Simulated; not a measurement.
**Run report: Tb⁺, atomic calculation**

- system: the terbium ion Tb⁺ in the configuration [Xe] 4f9 6s1 (high spin).
- method: non-relativistic Kohn-Sham, r2SCAN, spin-polarised, spherical densities, point nucleus (the in-house radial solver)

**Input file**
```
Z 65
configuration [Xe] 4f9 6s1
relativity non-relativistic
functional r2scan,r2scan
spin polarised
nucleus point
```

Energies in input and log are in hartree, lengths in bohr.

Launched within a batch (the task file carries these settings):
```bash
python <driver script> task.json out
```

**The program's output**
```
1s      1   1.0000       -1789.57669675
2s      1   1.0000        -286.69825571
2p      1   3.0000        -272.83091728
3s      1   1.0000         -63.67759403
3p      1   3.0000         -57.47415766
3d      1   5.0000         -45.94470760
4s      1   1.0000         -12.72315454
4p      1   3.0000         -10.26070527
4d      1   5.0000          -5.87585907
4f      1   7.0000          -0.53967642
5s      1   1.0000          -1.81706521
5p      1   3.0000          -1.16046189
6s      1   1.0000          -0.31813966
1s      2   1.0000       -1789.57617559
2s      2   1.0000        -286.69755363
2p      2   3.0000        -272.83008532
3s      2   1.0000         -63.56629426
3p      2   3.0000         -57.37212182
3d      2   5.0000         -45.87063204
4s      2   1.0000         -12.51568008
4p      2   3.0000         -10.05179220
4d      2   5.0000          -5.66538813
4f      2   2.0000          -0.35017391
5s      2   1.0000          -1.73639517
5p      2   3.0000          -1.09956452
6s      2   0.0000          -0.25108015
Etot -11230.036098725801
Ekin 11226.722822932312
Encl -26658.768438792387
Eh 4448.33252553011
Exc -246.3230083958353
err 3.412595025551318e-06
it 13
```

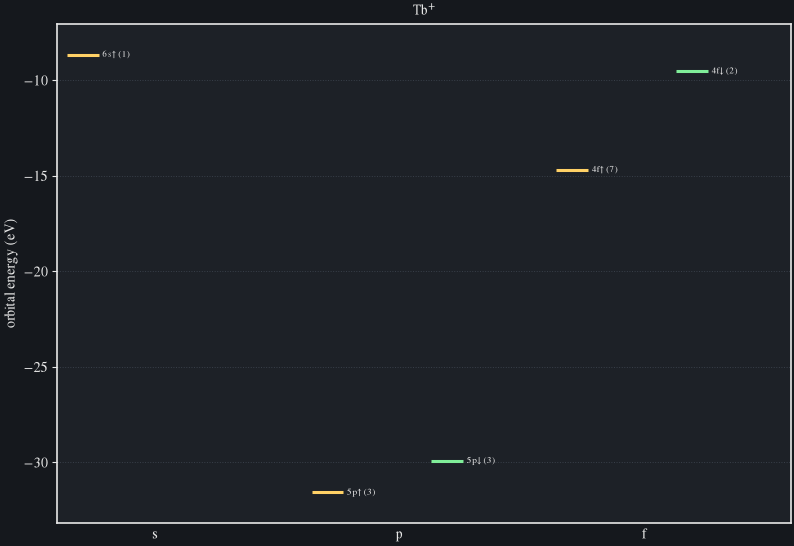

**Figure 1.** The outer levels are drawn by angular momentum (occupations in brackets, up spins at the left of each column and down spins at the right). The highest occupied level is 6s up at −8.66 eV. From the top down the occupied levels run 6s up (−8.66 eV), 4f down (−9.53 eV), 4f up (−14.7 eV), 5p down (−29.9 eV), 5p up (−31.6 eV). The largest exchange splitting (down less up) among the shells drawn in both spins is that of 4f, 5.16 eV.

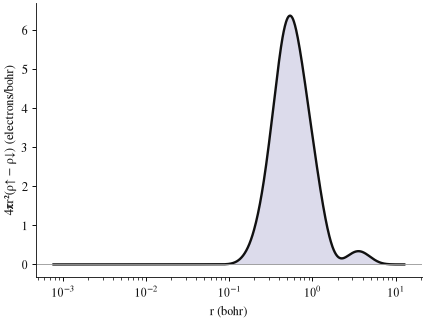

**Figure 2.** The radial spin density. The curve integrates to 6 unpaired electrons, held by 4f (+5) and 6s (+1). Its largest value, 6.37 electrons/bohr, lies near r = 0.54 bohr. Regions of the opposite sign are negligible. At the nucleus the spin density is 9.11 bohr⁻³.

**Summary**

| quantity | value |
| --- | --- |
| outcome | converged |
| total energy | −11230.0361 hartree |
| kinetic energy | 11226.7228 hartree |
| electron–nucleus energy | −26658.7684 hartree |
| Hartree energy | 4448.3325 hartree |
| exchange–correlation energy | −246.323008 hartree |
| radius at density 0.001 e/bohr³ | 4.56 bohr |
| SCF iterations | 13 |
| hardware | 1 thread of Arm Neoverse N1, 77 GiB of memory available, shared host |

**Remarks**

Relativity is left out, which matters for an atom this heavy.

Run time: the run behind this needed 0.31 s on one thread of Arm Neoverse N1. The machine was shared, so the time is rough.
